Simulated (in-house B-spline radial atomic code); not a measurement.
# Ne⁵⁺: ionisation energy by several methods

How far do functionals differ on the ionisation energy of Ne⁵⁺? Each run solves Ne⁵⁺ and then the next ion ([He] 2s2).

The numbers are computed with in-house B-spline radial atomic code version 1 (Dirac-Coulomb, several functionals; spherical all-electron atom at the radial basis limit), except any that are marked as measured or tabulated.

**The experiment to reproduce.**

From NIST Atomic Spectra Database: ionisation energy of Ne⁵⁺ 157.934 eV.

The runs below are set against these values where they give the same quantity.

### 1 The atom as given

```
element       : neon (Z = 10)
charge        : +5
electrons     : 5
configuration : [He] 2s2 2p1
nucleus       : Fermi, rms radius 3.006 fm
```

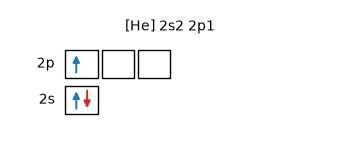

Outer shells as boxes.

The boxes only draw the filling; these runs are spin-restricted and spherical.

### 2 BLYP, a GGA

Input settings:

```ini
Z = 10
electrons = 5.0
configuration = [He] 2s2 2p1
hamiltonian = dirac
method = b88,lyp
spin_polarised = False
nucleus = fermi
rms_radius = 3.0055
mass_number = 20
atomic_mass = 19.99244017525
speed_of_light = 137.035999084
```

From the run's result record (rounded, not every field):

```text
{
  "status": "converged",
  "scf [iteration, energy, orbital gradient]": [
    [1, -115.239006467, 0.372],
    [2, -116.137033117, 0.0345],
    [3, -116.152989013, 0.0148],
    [4, -116.155907283, 0.00644],
    [5, -116.156532547, 0.000995],
    [6, -116.156548108, 1.48e-05],
    [7, -116.15654811, 3.07e-07],
    [8, -116.15654811, 7.71e-10]
  ],
  "energy [hartree]": {"total": -116.15654811, "kinetic": 116.309106444, "nuclear": -252.165020689, "coulomb": 28.3559091969, "xc": -8.65654306228},
  "breit [hartree]": {"gaunt": 0.01510271, "retardation": -0.0004380396, "frequency_dependence": -7.643414e-07},
  "qed [hartree]": {"self_energy": 0.01164966, "uehling": -0.0006217684, "wichmann_kroll": 5.887253e-07},
  "recoil [hartree]": 0.003066347,
  "total_with_corrections [hartree]": -116.127789381,
  "orbitals [hartree, bohr; first row names the columns]": [
    ["name", "occ", "eps", "<r>", "<r^2>", "<1/r>", "r_max", "density_at_nucleus", "small_component", "breit_shift", "self_energy", "hyperfine_A/g_I (MHz)"],
    ["1s1/2", 2.0, -36.600571, 0.15733, 0.03334, 9.6515, 0.1025, 307.3, 0.0012358, 0.013127, 0.0053478, 238040.0],
    ["2s1/2", 2.0, -5.9073534, 0.73505, 0.63583, 1.9967, 0.6144, 26.066, 0.00021034, 0.0010044, 0.00047487, 20169.0],
    ["2p1/2", 0.33333, -5.1739027, 0.66593, 0.54251, 1.923, 0.51515, 0.01668, 0.00019681, 0.0014851, -8.3785e-06, 5338.4],
    ["2p3/2", 0.66667, -5.166518, 0.66702, 0.54413, 1.9186, 0.51606, "-", 0.00019645, 0.00085675, 1.06e-05, 1058.6]
  ],
  "sum_r [bohr^k]": {"-1": 25.21651, "1": 2.4514, "2": 1.881919},
  "density_at_nucleus [bohr^-3]": 666.7477,
  "ionisation_energy [hartree]": 5.78172052,
  "ionisation_energy_with_corrections [hartree]": 5.78097362
}
```

It took 0.53 s on 1 thread, shared host.

The run also solves the next ion with the same method; the record keeps the difference, ionisation_energy.

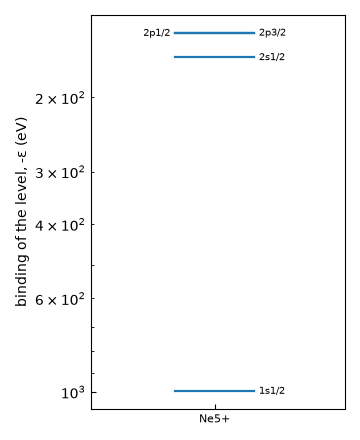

Orbital energies of this run on a logarithmic scale.

### 3 LDA (PW92)

Changes to the settings of step 2:

```diff
@@ -4,3 +4,3 @@
 hamiltonian = dirac
-method = b88,lyp
+method = lda,pw
 spin_polarised = False
```

From the record:

```text
{
  "status": "converged",
  "iterations": 7,
  "energy [hartree]": {"total": -115.404237449, "kinetic": 115.416913222, "nuclear": -251.217359904, "coulomb": 28.2723289766, "xc": -7.87611974375},
  "breit [hartree]": {"gaunt": 0.01492758, "retardation": -0.0004363266, "frequency_dependence": -7.579313e-07},
  "qed [hartree]": {"self_energy": 0.01150654, "uehling": -0.000614145, "wichmann_kroll": 5.815784e-07},
  "recoil [hartree]": 0.003045653,
  "total_with_corrections [hartree]": -115.375808324,
  "orbitals [hartree, bohr; first row names the columns]": [
    ["name", "occ", "eps", "<r>"],
    ["1s1/2", 2.0, -36.365296, 0.15803],
    ["2s1/2", 2.0, -5.8854562, 0.73675],
    ["2p1/2", 0.33333, -5.1677202, 0.66578],
    ["2p3/2", 0.66667, -5.1603747, 0.66686]
  ],
  "sum_r [bohr^k]": {"-1": 25.12174, "1": 2.456045, "2": 1.886564},
  "ionisation_energy [hartree]": 5.77301284,
  "ionisation_energy_with_corrections [hartree]": 5.77227199
}
```

It took 0.84 s on 1 thread, shared host.

### 4 The ladder

| method | rung | total energy (hartree) | ΔSCF (eV) | with Breit, QED, recoil (eV) | −ε highest (eV) | corrected ΔSCF less tabulated (eV) |
| --- | --- | --- | --- | --- | --- | --- |
| LDA (PW92) | LDA | -115.4042 | 157.09 | 157.07 | 140.42 (2p3/2) | -0.86 |
| BLYP | GGA | -116.1565 | 157.33 | 157.31 | 140.59 (2p3/2) | -0.63 |

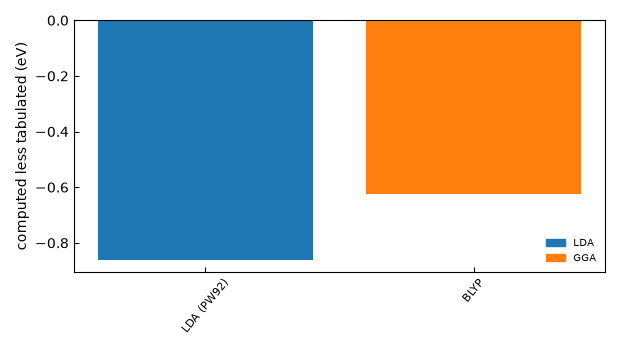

Error of each method against the tabulated value; one colour a rung.

**Reading.** Against the tabulated ionisation energy, 157.934 ± 0.005 eV (measured; NIST Atomic Spectra Database), the best here is BLYP (-0.63 eV) and the worst LDA (PW92) (-0.86 eV, or 0.55 %). All methods miss on the same side by much the same amount, which points to something that they share. Open shells are averaged (over orientations, and over spins where the run is restricted), while tables refer to the lowest levels. For the semilocal functionals minus the highest level recovers only 89 % of their own ΔSCF value, a mark of self-interaction.

Members of this set that are not shown: 2 used exact exchange with fractional occupations of an open shell, which is unsound here.

What each method cost (CPU seconds, one thread, shared host; runs marked * also made radial tables):

| method | CPU time | miss (eV) |
| --- | --- | --- |
| BLYP | 0.53 s | -0.63 |
| LDA (PW92) | 0.84 s | -0.86 |
